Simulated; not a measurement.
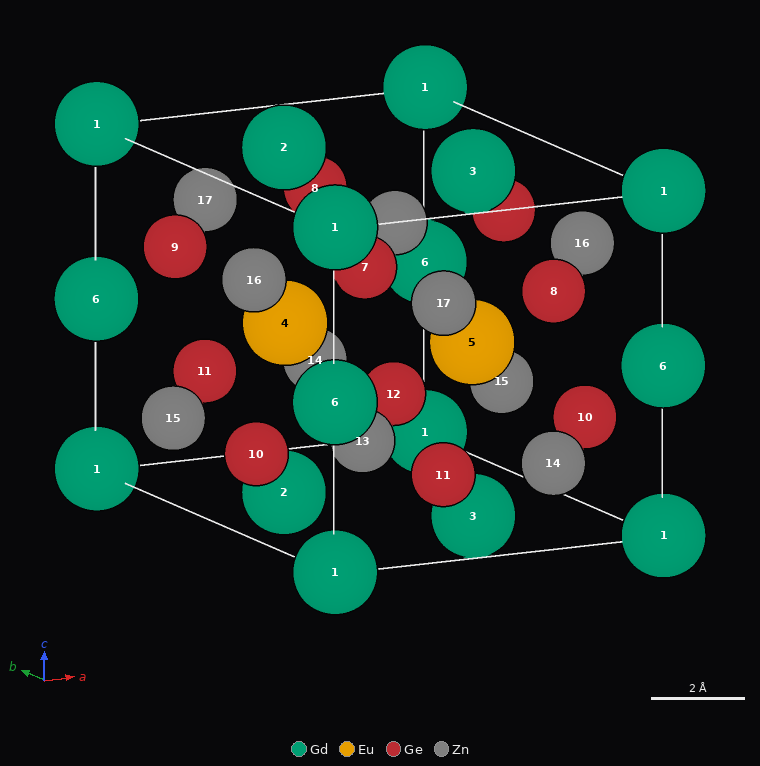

The starting structure (spheres-only view of the cell of the calculation, seen at an oblique angle; atoms are numbered from 1 in the order of the input). An atom can appear more than once, as a periodic image.

**Run report: EuGd$_{2}$Zn$_{3}$Ge$_{3}$, geometry relaxation (part 1 of 4)**

System: EuGd$_{2}$Zn$_{3}$Ge$_{3}$ (18 atoms in the cell).
Method: DFT PBE, scalar-relativistic, plane waves, PAW, spin-polarised.

The structure derives from a Materials Project entry. It belongs to a series of runs on one base structure; here: 2 Eu, 4 Gd on the 6 sites of Eu, cell and atoms relaxed. Figures and captions count atoms from 1; the log counts them from 0 in places.

**The input**
```yaml
crystal:
  lattice:
    - [6.3792915419, -3.683085689, 0.0]
    - [-6.3792915419, -3.6830856889, 0.0]
    - [0.0, 0.0, -8.2831082434]
  atoms:
    - { symbol: Gd, position: [0.0081671972, 0.0061754324, 1.0024988548], spin: -7.0 }
    - { symbol: Gd, position: [0.3326012729, 0.6677531882, 1.0010154585], spin: -7.0 }
    - { symbol: Gd, position: [0.6670394424, 0.3343131713, 0.9976358762], spin: -7.0 }
    - { symbol: Eu, position: [0.3303792209, 0.6601434139, 0.4954061336], spin: 6.0 }
    - { symbol: Eu, position: [0.6622231241, 0.3323966546, 0.5026468558], spin: -6.0 }
    - { symbol: Gd, position: [1.0047917646, 1.0027686504, 0.4968279679], spin: -7.0 }
    - { symbol: Ge, position: [0.3363961544, 0.3344375271, 0.7538470109] }
    - { symbol: Ge, position: [0.6669625412, -0.0026042284, 0.7501456941] }
    - { symbol: Ge, position: [1.0030203474, 0.6701613574, 0.7473483881] }
    - { symbol: Ge, position: [0.0058964779, 0.3332060713, 0.2481847966] }
    - { symbol: Ge, position: [0.3355939882, 0.0037743607, 0.2513682968] }
    - { symbol: Ge, position: [0.6632851012, 0.6631546716, 0.2536031587] }
    - { symbol: Zn, position: [0.3354238839, 0.3418149752, 0.2484893632] }
    - { symbol: Zn, position: [0.6649027466, -0.004463918, 0.251718375] }
    - { symbol: Zn, position: [0.9965169944, 0.6689683112, 0.2513328891] }
    - { symbol: Zn, position: [-0.0015509906, 0.3334385703, 0.7535469021] }
    - { symbol: Zn, position: [0.3337254904, -0.0003311376, 0.7501621059] }
    - { symbol: Zn, position: [0.6648686569, 0.6596729626, 0.7503098113] }
basis:
  ecutwfc: 420
kpoints:
  mp_grid: { grid: [3, 3, 4] }
hamiltonian:
  xc: pbe
scf:
  occupations: { method: gaussian, width: 0.05 }
  lower_state_search: "off"
output:
  forces: true
  stress: true
  eigenvalues: true
  populations: true
  hubbard: { sites: [{ species: Eu, l: f }, { species: Gd, l: f }] }
  write_density: true
  write_potential: true
  elf: true
  volumetric_format: npy
magnetization:
  spin_polarized: true
relax:
  adjacent_minimum: "off"
  f_tol: 0.03
  max_steps: 45
  cell: { stress_tol: 0.2 }
checkpoint:
  read: start.run
  write: ck
  compress: false
  write_wavefunctions: false
  write_every: 100000
```

Launched with:
```bash
dft run input.yaml --threads 8 --pin off --max-ram 14336MiB --backend cpu --events-out ev --progress --plain --runs-dir out
```

**What the program printed**
```
Gd: projections on atomic orbitals take those of the free atom [Kr 4d10] 4f7 5s2 5p6 5d1 6s2, of charge +0.00 (hamiltonian.pseudopotentials.projection_atoms); the dataset's partial waves leave at most 2.5e-4 of an orbital's norm unspanned inside its sphere
Eu: projections on atomic orbitals take those of the free atom [Kr 4d10] 4f7 5s2 5p6 5d0 6s2, of charge +0.00 (hamiltonian.pseudopotentials.projection_atoms); the dataset's partial waves leave at most 1.0e-3 of an orbital's norm unspanned inside its sphere
Engine: dft, aarch64-unknown-linux-gnu
Pseudopotentials: kind: paw
Pseudopotential: Gd, paw, valence charge 18, recommended cutoff 420 eV (normal), Gd.paw
Pseudopotential: Eu, paw, valence charge 17, recommended cutoff 420 eV (normal), Eu.paw
Pseudopotential: Ge, paw, valence charge 14, recommended cutoff 420 eV (normal), Ge.paw
Pseudopotential: Zn, paw, valence charge 12, recommended cutoff 420 eV (normal), Zn.paw
Functional definition: PBE
  parameter kappa = 0.804
  parameter beta = 0.06672455060314922
  exchange = pbe_x(kappa = kappa, mu = beta*pi^2/3)
  correlation = pbe_c(beta = beta)
Crystal: 18 atoms, lattice volume = 389.231 Å³
Basis set: ecut = 420 eV, 7683 PW (Γ), exchange–correlation on 100×100×120 points (8 copies of the dense FFT grid, shifted against one another)
Bands: 182, of which v1, the nominal top of the filled ones, is band 131 counted from 1 (130 counted from 0)
Symmetry: 1 space group operations
Space group: P1 (ITA 1), of the structure as read, at distance tolerance 7.3e-5 Å
Magnetic group: BNS 1.1 (UNI 1), of the structure as read, at distance tolerance 7.3e-5 Å
k-points: 19 of 36 (time reversal used)
Non-local potential: Gd, projectors of the file, l = 0: 3, l = 1: 2, l = 2: 2, l = 3: 3
Non-local potential: Eu, projectors of the file, l = 0: 3, l = 1: 2, l = 2: 2, l = 3: 3
Non-local potential: Ge, projectors of the file, l = 0: 2, l = 1: 2, l = 2: 3, l = 3: 1
Non-local potential: Zn, projectors of the file, l = 0: 2, l = 1: 2, l = 2: 3, l = 3: 1
PAW form: soft (Blöchl's): semilocal exchange-correlation on the pseudo side does not see the compensation charge
PAW one-centre angular grid: Gd, 590 points (default); XC on 64 Gauss nodes
PAW one-centre angular grid: Eu, 590 points (default); XC on 64 Gauss nodes
PAW one-centre angular grid: Ge, 590 points (default); XC on 64 Gauss nodes
PAW one-centre angular grid: Zn, 590 points (default); XC on 64 Gauss nodes
Initial density: read from a saved state, or passed on in memory by an earlier SCF of this step, an earlier step, the calling program or the single point that the run made first
Stability of the state it starts from, as read at its close in the collinear treatment: not read negative (Ritz values of 1 − χ₀K, real part plus size of imaginary part, from 0.37 to 0.41, by its mixing steps under no symmetry); its run was given moments
Starting moments: Σ|m| = 40 μB on 6 of 18 sites; this step starts from the density that it was given
Initial wavefunctions: pseudopotential atomic-orbital guess
Functional: x = pbe(κ = 0.804, μ = 0.2195149727645171), c = pbe(β = 0.06672455060314922)
iter 1 solved again at ethr=6.93e-4 eV; its pass at ethr=3.10e-3 eV (dr2=1.82e0 eV) is discarded
SCF iter   1: F=—  HF=-100557.128446 eV  |F-HF|=—  |Δ(HF+E_count)|=         —  Δρ=1.47e-2 (↑1.47e-2 ↓9.59e-3)  dr2=1.85e0  dr2_m=2.69e-1  M=-30.824 μB ∫|m|=44.625 μB  β_m=0.30  ethr=6.93e-4  ⟨swp⟩=2.0  Hψ=33098  notcnv=0
preconditioner: auto → Kerker (q_TF=auto, 2.554 Å⁻¹)  [metal: Δε(μ)=0.013 eV  Ē_g=14.625 eV  σ=0.050 eV  W_gap=0.15  n_scr=108 (ndim 8)  ℏωp=29.8 eV  f_vac=0.000  D(μ)=17.90/eV (n_scr^D=156)]
spin=Collinear: Kerker preconditioning applied to the charge; magnetization (m = ρ↑ − ρ↓) channel mixes plain (no charge-response kernel on spin).
SCF iter   2: F=—  HF=-100557.169717 eV  |F-HF|=—  |Δ(HF+E_count)|=   4.13e-2  Δρ=5.25e-2 (↑1.27e-2 ↓5.25e-2)  dr2=1.42e1  dr2_m=2.61e0  M=-28.846 μB ∫|m|=43.335 μB  β_m=0.12  ethr=6.93e-4  ⟨swp⟩=4.8  Hψ=12180  notcnv=0  defer=6  recentre
SCF iter   3: F=—  HF=-100557.074348 eV  |F-HF|=—  |Δ(HF+E_count)|=   9.54e-2  Δρ=1.29e-2 (↑1.02e-2 ↓1.29e-2)  dr2=1.57e0  dr2_m=2.53e-1  M=-30.782 μB ∫|m|=44.840 μB  β_m=0.11  ethr=6.93e-4  ⟨swp⟩=2.4  Hψ=9155  notcnv=0  defer=1134
SCF iter   4: F=—  HF=-100557.020339 eV  |F-HF|=—  |Δ(HF+E_count)|=   5.40e-2  Δρ=1.39e-2 (↑1.39e-2 ↓1.19e-2)  dr2=1.62e0  dr2_m=3.07e-1  M=-30.956 μB ∫|m|=44.483 μB  β_m=0.05  ethr=5.99e-4  ⟨swp⟩=1.7  Hψ=7516  notcnv=0  defer=1160
SCF iter   5: F=—  HF=-100556.995896 eV  |F-HF|=—  |Δ(HF+E_count)|=   2.44e-2  Δρ=1.15e-2 (↑5.50e-3 ↓1.15e-2)  dr2=8.15e-1  dr2_m=1.54e-1  M=-30.672 μB ∫|m|=44.733 μB  β_m=0.15  ethr=5.99e-4  ⟨swp⟩=2.1  Hψ=6616  notcnv=0  defer=1160
SCF iter   6: F=—  HF=-100557.005049 eV  |F-HF|=—  |Δ(HF+E_count)|=   9.15e-3  Δρ=3.03e-2 (↑4.36e-3 ↓3.03e-2)  dr2=4.58e0  dr2_m=8.33e-1  M=-29.473 μB ∫|m|=43.622 μB  β_m=0.39  ethr=3.11e-4  ⟨swp⟩=2.2  Hψ=11837  notcnv=0  defer=1170  recentre
SCF iter   7: F=—  HF=-100556.968488 eV  |F-HF|=—  |Δ(HF+E_count)|=   3.66e-2  Δρ=8.87e-3 (↑8.87e-3 ↓8.24e-3)  dr2=6.71e-1  dr2_m=1.31e-1  M=-30.791 μB ∫|m|=44.361 μB  β_m=0.44  ethr=3.11e-4  ⟨swp⟩=2.0  Hψ=9436  notcnv=0  defer=1170
SCF iter   8: F=—  HF=-100556.943883 eV  |F-HF|=—  |Δ(HF+E_count)|=   2.46e-2  Δρ=6.23e-3 (↑6.23e-3 ↓2.52e-3)  dr2=1.93e-1  dr2_m=4.01e-2  M=-30.515 μB ∫|m|=44.158 μB  β_m=0.72  ethr=2.56e-4  ⟨swp⟩=2.1  Hψ=7672  notcnv=0  defer=1167
SCF iter   9: F=—  HF=-100556.948206 eV  |F-HF|=—  |Δ(HF+E_count)|=   4.32e-3  Δρ=4.07e-3 (↑4.07e-3 ↓1.98e-3)  dr2=1.29e-1  dr2_m=1.37e-2  M=-30.330 μB ∫|m|=44.140 μB  β_m=0.49  ethr=7.35e-5  ⟨swp⟩=2.5  Hψ=12204  notcnv=0  defer=1171
SCF iter  10: F=—  HF=-100556.937214 eV  |F-HF|=—  |Δ(HF+E_count)|=   1.10e-2  Δρ=3.49e-3 (↑8.71e-4 ↓3.49e-3)  dr2=5.09e-2  dr2_m=1.12e-2  M=-30.301 μB ∫|m|=44.159 μB  β_m=0.46  ethr=4.92e-5  ⟨swp⟩=2.5  Hψ=9913  notcnv=0  defer=1171
SCF iter  11: F=—  HF=-100556.933332 eV  |F-HF|=—  |Δ(HF+E_count)|=   3.88e-3  Δρ=1.03e-3 (↑1.03e-3 ↓9.16e-4)  dr2=1.00e-2  dr2_m=1.65e-3  M=-30.362 μB ∫|m|=44.192 μB  β_m=0.42  ethr=1.94e-5  ⟨swp⟩=2.0  Hψ=11148  notcnv=0  defer=1171
SCF iter  12: F=—  HF=-100556.932771 eV  |F-HF|=—  |Δ(HF+E_count)|=   5.61e-4  Δρ=3.47e-4 (↑1.85e-4 ↓3.47e-4)  dr2=7.70e-4  dr2_m=1.35e-4  M=-30.374 μB ∫|m|=44.234 μB  β_m=0.41  ethr=3.82e-6  ⟨swp⟩=1.9  Hψ=7521  notcnv=0  defer=1171
SCF iter  13: F=—  HF=-100556.932778 eV  |F-HF|=—  |Δ(HF+E_count)|=   6.81e-6  Δρ=3.80e-4 (↑2.72e-4 ↓3.80e-4)  dr2=1.29e-3  dr2_m=1.85e-4  M=-30.373 μB ∫|m|=44.225 μB  β_m=0.41  ethr=2.94e-7  ⟨swp⟩=2.0  Hψ=8914  notcnv=0  defer=1171
SCF iter  14: F=—  HF=-100556.932793 eV  |F-HF|=—  |Δ(HF+E_count)|=   1.48e-5  Δρ=2.45e-4 (↑1.81e-4 ↓2.45e-4)  dr2=4.11e-4  dr2_m=8.17e-5  M=-30.397 μB ∫|m|=44.262 μB  β_m=0.36  ethr=2.94e-7  ⟨swp⟩=2.0  Hψ=7930  notcnv=0  defer=1171
SCF iter  15: F=—  HF=-100556.932771 eV  |F-HF|=—  |Δ(HF+E_count)|=   2.16e-5  Δρ=8.51e-5 (↑8.51e-5 ↓6.98e-5)  dr2=5.29e-5  dr2_m=9.70e-6  M=-30.388 μB ∫|m|=44.252 μB  β_m=0.41  ethr=1.57e-7  ⟨swp⟩=1.5  Hψ=5862  notcnv=0  defer=1171
SCF iter  16: F=—  HF=-100556.932625 eV  |F-HF|=—  |Δ(HF+E_count)|=   1.46e-4  Δρ=8.75e-5 (↑5.76e-5 ↓8.75e-5)  dr2=5.13e-5  dr2_m=9.45e-6  M=-30.395 μB ∫|m|=44.258 μB  β_m=0.41  ethr=2.02e-8  ⟨swp⟩=2.0  Hψ=8807  notcnv=0  defer=1169
SCF iter  17: F=—  HF=-100556.932624 eV  |F-HF|=—  |Δ(HF+E_count)|=   7.80e-7  Δρ=1.49e-5 (↑1.49e-5 ↓1.30e-5)  dr2=2.28e-6  dr2_m=3.16e-7  M=-30.394 μB ∫|m|=44.255 μB  β_m=0.44  ethr=1.96e-8  ⟨swp⟩=1.5  Hψ=5835  notcnv=0  defer=1169
SCF iter  18: F=—  HF=-100556.932625 eV  |F-HF|=—  |Δ(HF+E_count)|=   4.01e-7  Δρ=1.31e-5 (↑1.09e-5 ↓1.31e-5)  dr2=1.36e-6  dr2_m=2.27e-7  M=-30.395 μB ∫|m|=44.257 μB  β_m=0.36  ethr=8.70e-10  ⟨swp⟩=2.0  Hψ=10167  notcnv=0  defer=1169
SCF iter  19: F=—  HF=-100556.932625 eV  |F-HF|=—  |Δ(HF+E_count)|=   1.44e-9  Δρ=6.65e-6 (↑6.65e-6 ↓2.52e-6)  dr2=2.31e-7  dr2_m=4.46e-8  M=-30.396 μB ∫|m|=44.258 μB  β_m=0.45  ethr=5.21e-10  ⟨swp⟩=2.0  Hψ=8079  notcnv=0  defer=1169
SCF iter  20: F=—  HF=-100556.932625 eV  |F-HF|=—  |Δ(HF+E_count)|=   6.62e-8  Δρ=6.79e-6 (↑6.79e-6 ↓1.50e-6)  dr2=2.61e-7  dr2_m=4.20e-8  M=-30.396 μB ∫|m|=44.258 μB  β_m=0.37  ethr=3.82e-11  ⟨swp⟩=15.7  Hψ=54630  notcnv=0
SCF iter  21: F=-100556.932625 eV  HF=-100556.932625 eV  |F-HF|=1.79e-8  |Δ(HF+E_count)|=   9.97e-9  Δρ=2.36e-6 (↑2.36e-6 ↓1.62e-6)  dr2=5.54e-8  dr2_m=7.21e-9  M=-30.397 μB ∫|m|=44.258 μB  ethr=3.82e-11  ⟨swp⟩=7.2  Hψ=40696  notcnv=0
SCF 1 converged in 21 iterations: F = -100556.932625 eV  dr2 = 5.54e-8
  greatest PAW one-centre occupation: 1.000 electrons in one spin orbital (limit 2), on the Eu atom at site 3 (counted from 0), in its partial waves of l = 0
relax step   1: F+E_penalty+E_count = -100556.93262486 eV  Δ(F+E_penalty+E_count) = +0.000e0 eV  max|allowed force component| = 4.788e-1 eV/Å  Δτ_max = 0.0000 Å  P = -0.111 GPa  Ω = 389.231 Å³  (21 SCF iters, dr2 threshold 1.00e-7 eV, accepted)
Crystal: 18 atoms, lattice volume = 388.385 Å³
Basis set: ecut = 420 eV, 7651 PW (Γ), exchange–correlation on 100×100×120 points (8 copies of the dense FFT grid, shifted against one another)
Initial density: handed on by an earlier stage of this run
Initial wavefunctions: those handed on with the density
iter 1 solved again at ethr=2.44e-4 eV; its pass at ethr=3.10e-3 eV (dr2=6.39e-1 eV) is discarded
SCF iter   1: F=—  HF=-100553.630492 eV  |F-HF|=—  |Δ(HF+E_count)|=         —  Δρ=4.56e-2 (↑4.56e-2 ↓4.14e-2)  dr2=6.39e-1  dr2_m=6.66e0  M=-30.014 μB ∫|m|=44.106 μB  β_m=0.30  ethr=2.44e-4  ⟨swp⟩=5.0  Hψ=34217  notcnv=0  defer=3
preconditioner: auto → Kerker (q_TF=auto, 2.555 Å⁻¹)  [metal: Δε(μ)=0.006 eV  Ē_g=14.447 eV  σ=0.050 eV  W_gap=0.06  n_scr=108 (ndim 8)  ℏωp=29.8 eV  f_vac=0.000  D(μ)=16.25/eV (n_scr^D=144)]
spin=Collinear: Kerker preconditioning applied to the charge; magnetization (m = ρ↑ − ρ↓) channel mixes plain (no charge-response kernel on spin).
SCF iter   2: F=—  HF=-100555.292461 eV  |F-HF|=—  |Δ(HF+E_count)|=    1.66e0  Δρ=3.35e-2 (↑3.35e-2 ↓3.00e-2)  dr2=1.10e0  dr2_m=3.46e0  M=-30.232 μB ∫|m|=43.747 μB  β_m=0.60  ethr=2.44e-4  ⟨swp⟩=3.9  Hψ=14192  notcnv=0  defer=68
SCF iter   3: F=—  HF=-100557.208561 eV  |F-HF|=—  |Δ(HF+E_count)|=    1.92e0  Δρ=2.79e-2 (↑2.79e-2 ↓1.55e-2)  dr2=2.21e0  dr2_m=1.28e0  M=-30.098 μB ∫|m|=44.519 μB  β_m=0.60  ethr=2.44e-4  ⟨swp⟩=4.2  Hψ=17926  notcnv=0  defer=756
SCF iter   4: F=—  HF=-100557.244663 eV  |F-HF|=—  |Δ(HF+E_count)|=   3.61e-2  Δρ=2.95e-2 (↑1.67e-2 ↓2.95e-2)  dr2=5.47e0  dr2_m=1.03e0  M=-29.223 μB ∫|m|=43.524 μB  β_m=0.41  ethr=2.44e-4  ⟨swp⟩=3.0  Hψ=13954  notcnv=0  defer=1175
SCF iter   5: F=—  HF=-100557.185518 eV  |F-HF|=—  |Δ(HF+E_count)|=   5.91e-2  Δρ=1.57e-2 (↑1.57e-2 ↓5.58e-3)  dr2=1.12e0  dr2_m=2.50e-1  M=-30.080 μB ∫|m|=44.392 μB  β_m=0.70  ethr=2.44e-4  ⟨swp⟩=2.0  Hψ=8054  notcnv=0  defer=1179
SCF iter   6: F=—  HF=-100557.072419 eV  |F-HF|=—  |Δ(HF+E_count)|=   1.13e-1  Δρ=8.95e-3 (↑8.95e-3 ↓1.49e-3)  dr2=3.82e-1  dr2_m=7.19e-2  M=-29.976 μB ∫|m|=44.176 μB  β_m=0.85  ethr=2.44e-4  ⟨swp⟩=2.0  Hψ=10425  notcnv=0  defer=1179
SCF iter   7: F=—  HF=-100557.054096 eV  |F-HF|=—  |Δ(HF+E_count)|=   1.83e-2  Δρ=3.19e-3 (↑3.19e-3 ↓1.07e-3)  dr2=9.29e-2  dr2_m=6.16e-3  M=-29.995 μB ∫|m|=43.904 μB  β_m=0.59  ethr=1.46e-4  ⟨swp⟩=2.9  Hψ=10944  notcnv=0  defer=1176
SCF iter   8: F=—  HF=-100557.042225 eV  |F-HF|=—  |Δ(HF+E_count)|=   1.19e-2  Δρ=2.58e-3 (↑1.91e-3 ↓2.58e-3)  dr2=4.75e-2  dr2_m=9.40e-3  M=-30.068 μB ∫|m|=43.937 μB  β_m=0.79  ethr=3.55e-5  ⟨swp⟩=2.5  Hψ=9396  notcnv=0  defer=1177
SCF iter   9: F=—  HF=-100557.042135 eV  |F-HF|=—  |Δ(HF+E_count)|=   8.98e-5  Δρ=2.41e-3 (↑2.41e-3 ↓1.54e-3)  dr2=3.78e-2  dr2_m=7.29e-3  M=-30.113 μB ∫|m|=43.952 μB  β_m=0.72  ethr=1.81e-5  ⟨swp⟩=1.5  Hψ=6422  notcnv=0  defer=1177
SCF iter  10: F=—  HF=-100557.041217 eV  |F-HF|=—  |Δ(HF+E_count)|=   9.17e-4  Δρ=1.13e-3 (↑9.62e-4 ↓1.13e-3)  dr2=1.22e-2  dr2_m=1.88e-3  M=-30.058 μB ∫|m|=44.012 μB  β_m=0.55  ethr=1.44e-5  ⟨swp⟩=2.0  Hψ=7586  notcnv=0  defer=1177
SCF iter  11: F=—  HF=-100557.040664 eV  |F-HF|=—  |Δ(HF+E_count)|=   5.53e-4  Δρ=5.42e-4 (↑5.42e-4 ↓3.01e-4)  dr2=2.16e-3  dr2_m=3.24e-4  M=-30.116 μB ∫|m|=44.016 μB  β_m=0.45  ethr=4.66e-6  ⟨swp⟩=2.0  Hψ=8572  notcnv=0  defer=1177
SCF iter  12: F=—  HF=-100557.040584 eV  |F-HF|=—  |Δ(HF+E_count)|=   7.99e-5  Δρ=3.11e-4 (↑3.11e-4 ↓1.60e-4)  dr2=7.31e-4  dr2_m=1.02e-4  M=-30.117 μB ∫|m|=44.023 μB  β_m=0.45  ethr=8.26e-7  ⟨swp⟩=2.0  Hψ=5841  notcnv=0  defer=1177
SCF iter  13: F=—  HF=-100557.042276 eV  |F-HF|=—  |Δ(HF+E_count)|=   1.69e-3  Δρ=1.76e-4 (↑1.76e-4 ↓1.91e-5)  dr2=1.43e-4  dr2_m=2.72e-5  M=-30.118 μB ∫|m|=44.041 μB  β_m=0.44  ethr=2.79e-7  ⟨swp⟩=2.0  Hψ=6959  notcnv=0  defer=1177
SCF iter  14: F=—  HF=-100557.042274 eV  |F-HF|=—  |Δ(HF+E_count)|=   2.00e-6  Δρ=1.29e-4 (↑1.29e-4 ↓5.24e-5)  dr2=8.92e-5  dr2_m=1.79e-5  M=-30.127 μB ∫|m|=44.039 μB  β_m=0.46  ethr=5.46e-8  ⟨swp⟩=2.0  Hψ=7410  notcnv=0  defer=1177
SCF iter  15: F=—  HF=-100557.042272 eV  |F-HF|=—  |Δ(HF+E_count)|=   1.86e-6  Δρ=6.35e-5 (↑6.35e-5 ↓2.11e-5)  dr2=2.08e-5  dr2_m=4.24e-6  M=-30.125 μB ∫|m|=44.040 μB  β_m=0.53  ethr=3.41e-8  ⟨swp⟩=1.0  Hψ=5737  notcnv=0  defer=1177
SCF iter  16: F=—  HF=-100557.042272 eV  |F-HF|=—  |Δ(HF+E_count)|=   1.48e-7  Δρ=3.07e-5 (↑3.07e-5 ↓2.17e-5)  dr2=7.50e-6  dr2_m=1.27e-6  M=-30.128 μB ∫|m|=44.043 μB  β_m=0.39  ethr=7.95e-9  ⟨swp⟩=1.3  Hψ=5757  notcnv=0  defer=1177
SCF iter  17: F=-100557.042272 eV  HF=-100557.042272 eV  |F-HF|=1.46e-7  |Δ(HF+E_count)|=   6.45e-8  Δρ=4.10e-6 (↑4.10e-6 ↓3.19e-6)  dr2=2.56e-7  dr2_m=2.64e-8  M=-30.128 μB ∫|m|=44.044 μB  ethr=6.87e-10  ⟨swp⟩=17.7  Hψ=67443  notcnv=0
SCF 2 converged in 17 iterations: F = -100557.042272 eV  dr2 = 2.56e-7
[... from here on the iterations of each SCF are left out, up to the last one ...]
relax step   2: F+E_penalty+E_count = -100557.04227154 eV  Δ(F+E_penalty+E_count) = -1.096e-1 eV  max|allowed force component| = 2.111e-1 eV/Å  Δτ_max = 0.1088 Å  P = +0.173 GPa  Ω = 388.385 Å³  energy of the carried Pulay correction = +3.235e-4 eV  (17 SCF iters, dr2 threshold 1.80e-6 eV, accepted)
[... from here on the SCF iterations and repeated set-up lines of each step are left out, up to the last step ...]
SCF 3 converged in 16 iterations: F = -100557.078628 eV  dr2 = 8.71e-7
relax step   3: F+E_penalty+E_count = -100557.07862795 eV  Δ(F+E_penalty+E_count) = -3.636e-2 eV  max|allowed force component| = 5.572e-2 eV/Å  Δτ_max = 0.0439 Å  P = -0.042 GPa  Ω = 389.383 Å³  energy of the carried Pulay correction = -5.779e-5 eV  (16 SCF iters, dr2 threshold 1.80e-6 eV, accepted)
SCF 4 converged in 16 iterations: F = -100557.082567 eV  dr2 = 9.09e-8
```

Run time: the PBE cell relaxation behind this (18 atoms in its input) took 7.7 min on 8 threads of Arm Neoverse V2, with a peak memory of 4.1 GiB. The host was shared with other jobs. The program was a development build.
